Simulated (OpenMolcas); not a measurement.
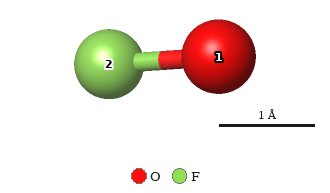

**Figure 1.** The structure as given in the input (ball-and-stick view, seen at a tilt; atoms are numbered from 1 in the order of the input). Bond lengths as drawn: F–O 1.33 Å.

**Single-point calculation of OF (charge −1) (part 1 of 2)**

OF (Oxygen monofluoride), charge −1, computed with SVWN5/aug-cc-pVTZ, RKS (OpenMolcas 26.06).

The geometry is that of the parent species in another charge or spin state. The geometry comes from this level: PBE0-D4/def2-TZVP.

### Input
```
&gateway
  baslib=$CurrDir
  coord
  2
  angstrom
  O        0.000000       0.000000      -0.015950
  F        0.000000       0.000000       1.314400
  basis=aug-cc-pVTZ
  group=NoSym

&seward
  gridinput
  Grid=UltraFine
  End of Grid

&scf
  charge=-1
  ksdft=SVWN5
  thresholds=1e-10 1e-07 1e-07 1e-05
  prorbitals=1
```

Machine: 1 thread of Arm Neoverse V2, 24 GiB of memory available, shared host.

Command:
```bash
export MOLCAS_MEM=1860
pymolcas mol.input > mol.log
```

### The program's output
```
--- Start Module: gateway ---

                                              &GATEWAY

                       available to each process: 1.9 GB of memory, 1 thread

 Basis Set     1 Label: O.AUG-CC-PVTZ
 Basis set is read from library:.
 basistype.tbl is not found

 Basis Set     2 Label: F.AUG-CC-PVTZ
 Basis set is read from library:.
 basistype.tbl is not found

++    Symmetry information:
      ---------------------

                    Character Table for C1

                             E
                    a        1  x, y, xy, Rz, z, xz, Ry, yz, Rx, I
--

++    Basis set information:
      ----------------------

      Basis set label: O.AUG-CC-PVTZ.........

      Electronic valence basis set:
      ------------------
      Associated Effective Charge   8.000000 au
      Associated Actual Charge      8.000000 au
      Nuclear Model: Point charge

      Shell  nPrim  nBasis  Cartesian Spherical Contaminant
         s      11       5        X
         p       6       4        X
         d       3       3                 X
         f       2       2                 X

      Basis set label: F.AUG-CC-PVTZ.........

      Electronic valence basis set:
      ------------------
      Associated Effective Charge   9.000000 au
      Associated Actual Charge      9.000000 au
      Nuclear Model: Point charge

      Shell  nPrim  nBasis  Cartesian Spherical Contaminant
         s      11       5        X
         p       6       4        X
         d       3       3                 X
         f       2       2                 X
--

++    Molecular structure info:
      -------------------------

                    ************************************************
                    **** Cartesian Coordinates / bohr, angstrom ****
                    ************************************************

     Center  Label                x              y              z                     x              y              z
        1      O1               0.000000       0.000000      -0.030141              0.000000       0.000000      -0.015950
        2      F2               0.000000       0.000000       2.483856              0.000000       0.000000       1.314400
--

            Nuclear Potential Energy             28.63965059 au

--- Stop Module: gateway /rc=_RC_ALL_IS_WELL_ ---

--- Start Module: seward ---

                                              &SEWARD

                       available to each process: 1.9 GB of memory, 1 thread

               SEWARD will generate:
                  Multipole Moment integrals up to order  2
                  Kinetic Energy integrals
                  Nuclear Attraction integrals (point charge)
                  One-Electron Hamiltonian integrals
                  Velocity integrals
                  Orbital angular momentum around (  0.0000   0.0000   1.3347 )
                  Velocity quadrupole around (  0.0000   0.0000   1.3347 )
                  Two-Electron Repulsion integrals

                   Integrals are discarded if absolute value <: 1.00E-14
                   Integral cutoff threshold is set to       <: 1.00E-16

            Nuclear Potential Energy             28.63965059 au

      Basis set specifications :
      Symmetry species         a
      Basis functions           92

--- Stop Module: seward /rc=_RC_ALL_IS_WELL_ ---
--- Module seward spent 1 second ---

--- Start Module: scf ---

                                                &SCF

                       available to each process: 1.9 GB of memory, 1 thread

 ###############################################################################
 ###     Minimized-density-differences option turned off!                    ###
 ###############################################################################
++    Input section:
      --------------

      Header of the integral files:

      Cartesian coordinates in angstrom:
      -----------------------------------------------------
      No.  Label        X            Y            Z
      -----------------------------------------------------
       1   O1         0.00000000   0.00000000  -0.01595000
       2   F2         0.00000000   0.00000000   1.31440000
      -----------------------------------------------------
      Nuclear repulsion energy =   28.63965059
--

++    Orbital specifications:
      -----------------------

      Symmetry species               1
                                     a
      Frozen orbitals                0
      Aufbau                         9
      Start temperature = 0.500
      End temperature   = 0.010
      Temperature Factor= 0.460
      Deleted orbitals               0
      Total number of orbitals      92
      Number of basis functions     92
--

      Molecular charge                          -1.000

      Numerical integration parameters
      --------------------------------
      Radial quadrature type:                         MHL
      Size of radial grid:                            99
      Lebedev angular grid:                           41
      Angular grid pruned with the crowding factor:  1.00E+10
                                 and fading factor:  1.00E+01
      Screening threshold for integral computation:   1.00E-11
      Radial quadrature accuracy:                     1.00E-25
      Maximum batch size:                             128
      AO values are stored on disk
      The same grid will be used for all iterations.

      DFT functional specifications
      -----------------------------
      Using Libxc version: 6.2.2
      Please cite the following reference:
      S. Lehtola, C. Steigemann, M. J.T. Oliveira, and M. A.L. Marques.,  SoftwareX 7, 1–5 (2018) doi:10.1016/j.softx.2017.11.002

      * Slater exchange
        - P. A. M. Dirac.,  Math. Proc. Cambridge Philos. Soc. 26, 376 (1930) doi:10.1017/S0305004100016108
        - F. Bloch.,  Z. Phys. 57, 545 (1929) doi:10.1007/BF01340281
      * Vosko, Wilk & Nusair (VWN5)

++    Optimization specifications:
      ----------------------------

      SCF Algorithm: Conventional
      D(i)-D(i-1) density differences are used
      Number of density matrices in core                 5
      Maximum number of NDDO SCF iterations            400
      Maximum number of HF SCF iterations              400
      Threshold for SCF energy change             1.00E-10
      Threshold for density matrix                1.00E-07
      Threshold for Fock matrix                   1.00E-07
      Threshold for linear dependence             1.00E-09
      Threshold at which DIIS is turned on        1.50E-01
      Maximum depth in the DIIS procedure                5
      Maximum depth in the BFGS Hessian update          30
      Threshold at which QNR/C2DIIS is turned on  7.50E-02
      Threshold for Norm(delta) (QNR/C2DIIS)      1.00E-05
      All orbitals punched on: SCFORB
--

      Input vectors read from INPORB
      Orbital file label: *Guess orbitals

++ Convergence information
                                   SVWN5      iterations: Energy and convergence statistics

Iter     Tot. SVWN5      One-elec.       Two-elec.     Energy      Max Dij or  Max Fij      DNorm      TNorm      AccCon     Time
         Energy          Energy          Energy        Change      Delta Norm                                                in Sec.
   1  -173.004555015  -327.065318141   125.421112538   0.00E+00    5.49E-01*   1.92E+00*    6.71E+00   1.23E+02   None         0.
   2  -167.651032601  -285.682976862    89.392293673   5.35E+00*   7.26E-01*   1.01E-02*    1.43E+02   1.03E+02   EDIIS        0.
   3  -169.860683249  -294.611700944    96.111367107  -2.21E+00*   2.49E-01*   8.16E-02*    8.94E+01   1.07E+02   EDIIS        0.
   4  -173.243935536  -313.654716149   111.771130026  -3.38E+00*   2.79E-01*   1.50E-01*    2.20E+01   1.16E+02   EDIIS        0.
   5  -173.391186976  -328.125989387   126.095151824  -1.47E-01*   2.32E-01*   1.59E-01*    2.20E+01   1.23E+02   EDIIS        0.
   6  -173.762315174  -324.658090247   122.256124485  -3.71E-01*   2.99E-01*   1.06E-01*    1.48E+01   1.22E+02   EDIIS        0.
   7  -173.622378695  -318.527139214   116.265109932   1.40E-01*   1.35E-01*   4.23E-02*    2.28E+00   1.19E+02   EDIIS        0.
   8  -173.811689437  -324.548915042   122.097575018  -1.89E-01*   2.72E-01*   5.05E-02*    9.45E-01   1.21E+02   EDIIS        0.
   9  -173.787750451  -319.554934429   117.127533391   2.39E-02*   4.90E-02*   2.00E-02*    1.60E+00   1.19E+02   EDIIS        0.
  10  -173.852264562  -323.438253073   120.946337924  -6.45E-02*   6.37E-02*   2.43E-02*    2.44E-01   1.21E+02   EDIIS        0.
  11  -173.845736506  -322.612157945   120.126770851   6.53E-03*   2.57E-02*   1.18E-02*    3.92E-01   1.21E+02   EDIIS        0.

       Fermi aufbau procedure completed!
      nOcc=    9

  12  -173.855748886  -323.440232703   120.944833229  -1.00E-02*   8.15E-02*   1.05E-02*    1.31E-01   1.21E+02   c2DIIS       0.
  13  -173.850510202  -322.248738793   119.758578004   5.24E-03*   2.03E-03*   7.32E-03*    4.45E-01   1.20E+02   c2DIIS       0.
  14  -173.856794649  -323.245704134   120.749258898  -6.28E-03*   2.88E-03*   3.97E-04*    8.82E-03   1.21E+02   QNRc2DIIS    0.
  15  -173.856786405  -323.200974137   120.704537144   8.24E-06*   1.95E-03*   1.19E-03*    1.71E-02   1.21E+02   QNRc2DIIS    0.
  16  -173.856795929  -323.228998602   120.732552086  -9.52E-06*   2.33E-04*   1.44E-04*    1.10E-02   1.21E+02   QNRc2DIIS    0.
  17  -173.856796047  -323.233254894   120.736808259  -1.18E-07*   4.70E-05*   3.24E-05*    1.37E-03   1.21E+02   QNRc2DIIS    0.
  18  -173.856796056  -323.232146790   120.735700146  -8.91E-09*   8.54E-06    4.79E-06*    3.56E-04   1.21E+02   QNRc2DIIS    0.
  19  -173.856796056  -323.232191667   120.735745023  -2.20E-10*   9.92E-07    4.63E-07*    4.86E-05   1.21E+02   QNRc2DIIS    0.
  20  -173.856796056  -323.232189585   120.735742941  -1.93E-12    1.76E-07    9.27E-08     5.32E-06   1.21E+02   QNRc2DIIS    0.

       Convergence after  20 Iterations
--

 *****************************************************************************************************************************
 *                                             SCF/KS-DFT Program, Final results                                             *
 *                                                       Final Results                                                       *
 *****************************************************************************************************************************

::    Total KS-DFT energy                            -173.8567960564
      One-electron energy                            -323.2321895848
      Two-electron energy                             120.7357429408
      Nuclear repulsion energy                         28.6396505876
      Kinetic energy (interpolated)                   173.1887378621
      Virial theorem                                    1.0038573998
      Total spin, S(S+1)                                0.0000000000
      Total spin, S                                     0.0000000000
      Max non-diagonal density matrix element           0.0000000925
      Max non-diagonal Fock matrix element              0.0000000178

      All orbitals with orbital energies smaller than  E(LUMO)+0.5 are printed

++    Molecular orbitals:
      -------------------

      Title: RKS-DFT orbitals

      Molecular orbitals for symmetry species 1: a

          Orbital            1         2         3         4         5         6         7         8         9        10
          Energy          -23.8391  -18.3224   -0.8711   -0.4665   -0.1670   -0.1324   -0.1324    0.0954    0.0954    0.2066
          Occ. No.          2.0000    2.0000    2.0000    2.0000    2.0000    2.0000    2.0000    2.0000    2.0000    0.0000

        1 O1     1s         0.0006    0.9809    0.0102   -0.0145    0.0069    0.0000    0.0000    0.0000   -0.0000    0.0199
        2 O1     1s        -0.0006    0.0276    0.0003    0.0065   -0.0055    0.0000   -0.0000   -0.0000    0.0000   -0.0011
        3 O1     1s         0.0018   -0.0323   -0.3379    0.7732   -0.3855    0.0000    0.0000    0.0000   -0.0000   -0.0176
        4 O1     1s        -0.0156    0.0231    0.0478    0.0308   -0.1330   -0.0000   -0.0000   -0.0000   -0.0000   -0.7803
        5 O1     1s        -0.0038    0.0024    0.0020    0.0445   -0.1306   -0.0000   -0.0000   -0.0000    0.0000   -3.8704
        6 O1     2px       -0.0000   -0.0000   -0.0000   -0.0000   -0.0000   -0.0000   -0.0154   -0.0414   -0.0000    0.0000
        7 O1     2px        0.0000   -0.0000   -0.0000    0.0000    0.0000    0.0000    0.3604    0.8815    0.0002   -0.0000
        8 O1     2px       -0.0000   -0.0000    0.0000   -0.0000   -0.0000   -0.0000   -0.0152    0.0520    0.0000   -0.0000
        9 O1     2px        0.0000    0.0000   -0.0000    0.0000   -0.0000    0.0000    0.0144    0.2677    0.0001    0.0000
       10 O1     2py        0.0000    0.0000   -0.0000   -0.0000    0.0000   -0.0154    0.0000   -0.0000    0.0414   -0.0000
       11 O1     2py       -0.0000   -0.0000    0.0000   -0.0000   -0.0000    0.3604   -0.0000    0.0002   -0.8815    0.0000
       12 O1     2py       -0.0000    0.0000    0.0000    0.0000   -0.0000   -0.0152    0.0000    0.0000   -0.0520   -0.0000
       13 O1     2py        0.0000   -0.0000   -0.0000   -0.0000    0.0000    0.0144   -0.0000    0.0001   -0.2677   -0.0000
       14 O1     2pz       -0.0015   -0.0062    0.0060    0.0084   -0.0323   -0.0000   -0.0000    0.0000   -0.0000   -0.0257
       15 O1     2pz       -0.0000    0.0049   -0.1786    0.0583    0.5662    0.0000    0.0000   -0.0000    0.0000   -0.2841
       16 O1     2pz       -0.0098    0.0048    0.0487   -0.0085   -0.0705   -0.0000   -0.0000   -0.0000   -0.0000   -0.8187
       17 O1     2pz       -0.0005    0.0011    0.0025    0.0018    0.0119   -0.0000   -0.0000   -0.0000    0.0000   -1.7149
       18 O1     3d2-      -0.0000   -0.0000   -0.0000    0.0000    0.0000   -0.0000    0.0000   -0.0000   -0.0000    0.0000
       19 O1     3d2-      -0.0000   -0.0000    0.0000   -0.0000   -0.0000    0.0000   -0.0000   -0.0000   -0.0000    0.0000
       20 O1     3d2-      -0.0000    0.0000   -0.0000   -0.0000    0.0000   -0.0000    0.0000   -0.0000   -0.0000    0.0000
       21 O1     3d1-       0.0000    0.0000   -0.0000    0.0000    0.0000    0.0058   -0.0000    0.0000   -0.0020    0.0000
       22 O1     3d1-       0.0000    0.0000    0.0000    0.0000   -0.0000    0.0210   -0.0000    0.0000   -0.0022    0.0000
       23 O1     3d1-       0.0000    0.0000   -0.0000    0.0000   -0.0000    0.0020   -0.0000    0.0000   -0.0044   -0.0000
       24 O1     3d0       -0.0001    0.0003   -0.0074    0.0031    0.0068    0.0000    0.0000   -0.0000    0.0000    0.0038
       25 O1     3d0        0.0000   -0.0012   -0.0182    0.0122    0.0158   -0.0000   -0.0000    0.0000   -0.0000   -0.0307
       26 O1     3d0       -0.0027    0.0036    0.0021    0.0019    0.0002   -0.0000   -0.0000   -0.0000   -0.0000   -0.2403
       27 O1     3d1+       0.0000    0.0000   -0.0000    0.0000    0.0000    0.0000    0.0058    0.0020    0.0000   -0.0000
       28 O1     3d1+      -0.0000   -0.0000    0.0000   -0.0000   -0.0000    0.0000    0.0210    0.0022    0.0000   -0.0000
       29 O1     3d1+      -0.0000   -0.0000    0.0000    0.0000   -0.0000    0.0000    0.0020    0.0044    0.0000   -0.0000
       30 O1     3d2+       0.0000    0.0000   -0.0000   -0.0000   -0.0000    0.0000    0.0000    0.0000    0.0000    0.0000
       31 O1     3d2+      -0.0000   -0.0000    0.0000    0.0000    0.0000   -0.0000   -0.0000   -0.0000    0.0000   -0.0000
       32 O1     3d2+       0.0000   -0.0000    0.0000    0.0000   -0.0000    0.0000    0.0000    0.0000    0.0000   -0.0000
       33 O1     4f3-      -0.0000    0.0000    0.0000    0.0000   -0.0000   -0.0000    0.0000   -0.0000    0.0000   -0.0000
       34 O1     4f3-       0.0000    0.0000   -0.0000   -0.0000    0.0000    0.0000   -0.0000    0.0000   -0.0000    0.0000
       35 O1     4f2-       0.0000    0.0000    0.0000    0.0000    0.0000    0.0000    0.0000   -0.0000   -0.0000    0.0000
       36 O1     4f2-      -0.0000   -0.0000   -0.0000   -0.0000    0.0000   -0.0000   -0.0000   -0.0000    0.0000   -0.0000
       37 O1     4f1-      -0.0000   -0.0000    0.0000   -0.0000   -0.0000    0.0046   -0.0000    0.0000   -0.0024   -0.0000
       38 O1     4f1-       0.0000    0.0000   -0.0000    0.0000   -0.0000    0.0051   -0.0000    0.0000   -0.0010    0.0000
       39 O1     4f0        0.0003   -0.0007   -0.0035    0.0007    0.0043   -0.0000   -0.0000   -0.0000    0.0000   -0.0007
       40 O1     4f0        0.0006    0.0010   -0.0027    0.0019    0.0057   -0.0000   -0.0000    0.0000   -0.0000   -0.0227
       41 O1     4f1+       0.0000   -0.0000   -0.0000    0.0000    0.0000    0.0000    0.0046    0.0024    0.0000    0.0000
       42 O1     4f1+      -0.0000    0.0000    0.0000   -0.0000   -0.0000    0.0000    0.0051    0.0010    0.0000   -0.0000
       43 O1     4f2+      -0.0000    0.0000   -0.0000   -0.0000    0.0000   -0.0000   -0.0000    0.0000    0.0000    0.0000
       44 O1     4f2+       0.0000   -0.0000    0.0000    0.0000   -0.0000    0.0000    0.0000    0.0000    0.0000   -0.0000
       45 O1     4f3+       0.0000    0.0000   -0.0000    0.0000   -0.0000    0.0000    0.0000    0.0000    0.0000    0.0000
       46 O1     4f3+      -0.0000   -0.0000    0.0000    0.0000    0.0000   -0.0000   -0.0000   -0.0000   -0.0000   -0.0000
       47 F2     1s         0.9818    0.0002    0.0149    0.0041    0.0018   -0.0000   -0.0000    0.0000   -0.0000   -0.0098
       48 F2     1s         0.0254   -0.0006   -0.0040   -0.0059   -0.0007    0.0000    0.0000   -0.0000    0.0000    0.0069
```

Time and hardware: the OpenMolcas run behind this (2 atoms in its input) took 10 s on one thread of Arm Neoverse V2. The machine was shared with other jobs, which can slow a run.
